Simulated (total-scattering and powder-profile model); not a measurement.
# A simulated diffractometer scan of CrAgO₂

CrAgO₂ in the trigonal space group R3̄m, with a = 2.985 Å and c = 18.510 Å. The scan is simulated, not measured: kinematic lines for Cu Kα₁ radiation, an instrument's peak width, crystallites of 40 nm and a microstrain of 0.1 %, a background and counting noise; each point is the mean of three steps.

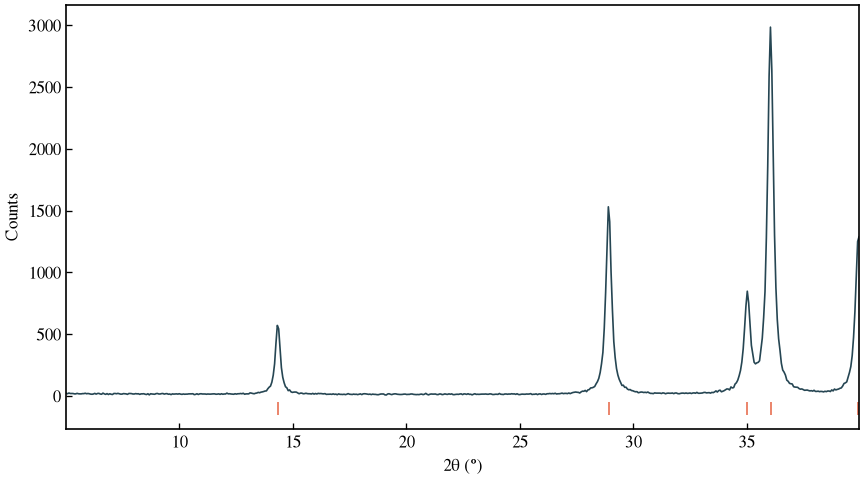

The ticks mark the lines that reach 0.4 % of the strongest; all five that reach 3 % of the strongest form maxima of their own. The highest peak, at 36.04°, is (012) with d = 2.490 Å.
